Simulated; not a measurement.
# ε₂ of SiC by r²SCAN, PBE and LDA

Moissanite (SiC) in the hexagonal space group P6₃mc, with a = 3.076 Å and c = 5.048 Å. The same cell was run with r²SCAN, PBE and LDA on 12 × 12 × 5 k-points, from independent transitions between the bands. The plot shows ε₂ for a field along the optic axis.

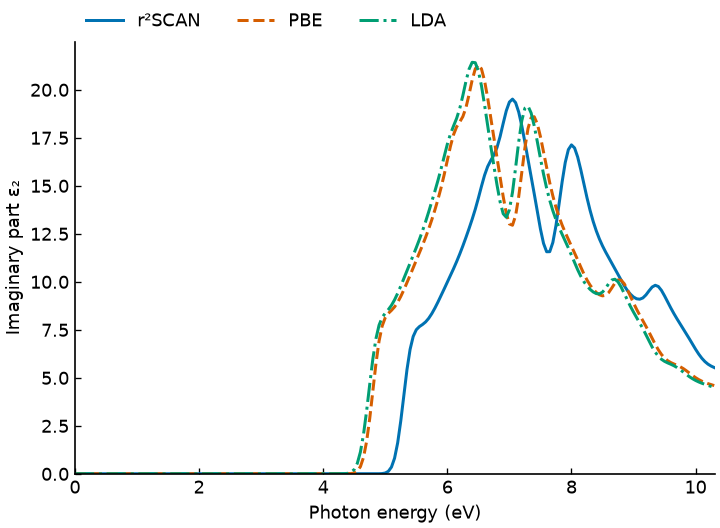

| functional | smallest vertical gap (eV) | ε∞, field along the optic axis |
| --- | --- | --- |
| r²SCAN | 4.58 | 6.95 |
| PBE | 4.08 | 7.67 |
| LDA | 3.98 | 7.77 |

r²SCAN opens the widest vertical gap, 4.58 eV, 0.60 eV more than LDA, and has the lowest ε∞. Moved up by 0.65 eV, the curve of LDA stays within 15 % of the tallest peak from that of r²SCAN. Small bumps can be left over from the k-mesh. The attraction between electron and hole is left out; it would move strength to lower energies. Local fields are left out. With r²SCAN the smallest gap of all, 2.95 eV on the mesh, is indirect; the weak absorption that sets in there needs phonons and is missing here. All of these functionals as a rule give too small a gap.

SiC occurs in many stackings of the same layers; this is one of them.

Unless a measurement is named, the values are calculated.

Measured cost of the runs behind these results (SCF and optical response, SiC, 4 atoms, k-mesh 8×8×5, dense mesh 12×12×5), all on 4 threads of Arm Neoverse V2, shared host:

| level | cutoff | wall time |
| --- | --- | --- |
| PBE | 420 eV | 14 s |
| LDA | 420 eV | 14 s |
| r2SCAN | 500 eV | 20 s |
